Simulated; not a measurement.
# Majority and minority states of FeGe

FeGe, cubic, space group P2₁3 (No. 198), a = 4.689 Å. Calculated with the r²SCAN functional (a plane-wave cutoff of 500 eV and 8 × 8 × 8 k-points); the density of states was taken on 12 × 12 × 12 k-points. Moments: Fe 2.2 μB, all in one direction. Other orders can lie lower.

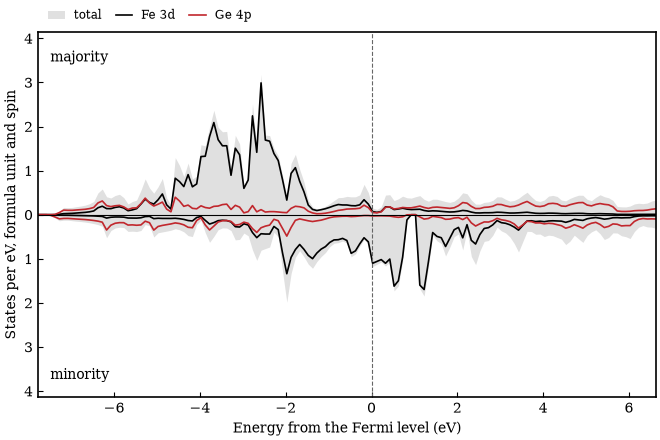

Filled majority states outnumber filled minority ones by 1.94 per formula unit: that is the net spin moment in μB. At the Fermi level the two spins have 0.24 (majority) and 1.0 (minority) states per eV and formula unit. Minority states prevail there. Averaged over filled and empty states, the Fe 3d states of the two spins are centred at −2.9 and −0.1 eV, an exchange splitting of 2.8 eV. r²SCAN tends to exaggerate moments in metals, and gives one to some in which none is measured.

Measured cost: 3.5 min on 4 threads of Arm Neoverse V2, shared host (SCF, bands and DOS, r2SCAN, spin-polarised, FeGe, 8 atoms, k-mesh 8×8×8, cutoff 500 eV, dense mesh 12×12×12).
